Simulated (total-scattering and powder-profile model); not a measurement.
# How small crystallites broaden the lines of NiO₂

NiO₂ (space group P6₃/mmc, No. 194); a = 2.912 Å and c = 10.555 Å (computed by DFT). The lines were simulated for Cu Kα₁ and Kα₂ radiation with everything equal but the crystallites: large ones, ones of 30 nm and 5 nm, and ones with a microstrain of 0.1 %. The left panel shows the shape that the simulation gives one line, without its neighbours; the right one shows the widths of all lines. All widths are those of the Kα₁ line alone; the Kα₂ line beside it widens the peak that is measured.

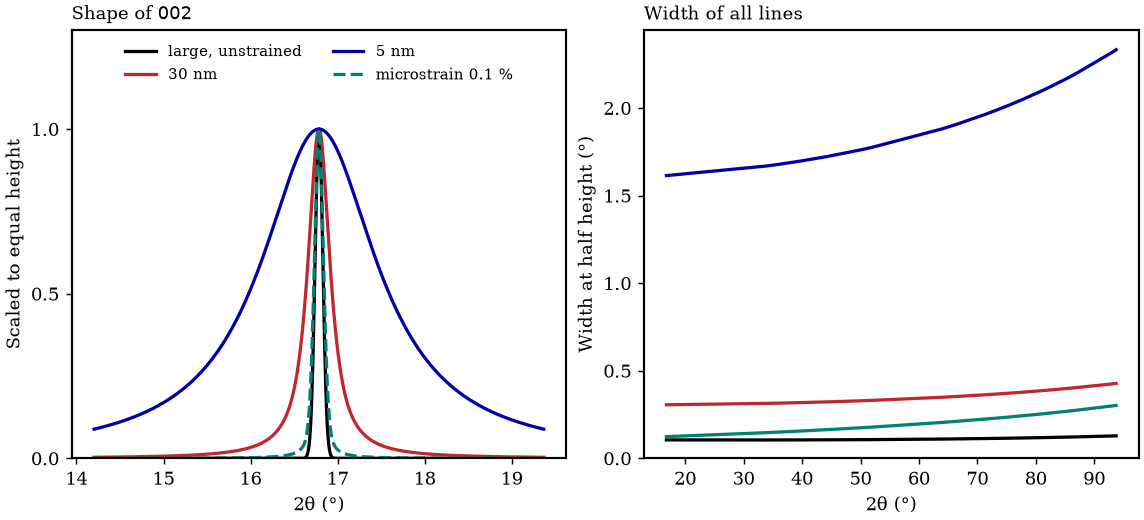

(002) at 16.8° is 0.105° wide for large, unstrained crystallites, which is the instrument's share, and 1.614° for crystallites of 5 nm. Scherrer's formula D = 0.9λ/(β cos θ), with the difference of 1.509° as β, gives 5.3 nm, close to the 5 nm put in. Microstrain, a spread of the lattice constants, broadens lines by 4ε tan θ and so acts most at high angles (0.124° to 0.302° wide over this range at 0.1 %), while the size broadens them by 1/cos θ, nearly evenly at low angles. That difference tells the two apart. The structure is taken as given: this run doesn't tell whether it is the form that the compound takes at room conditions.
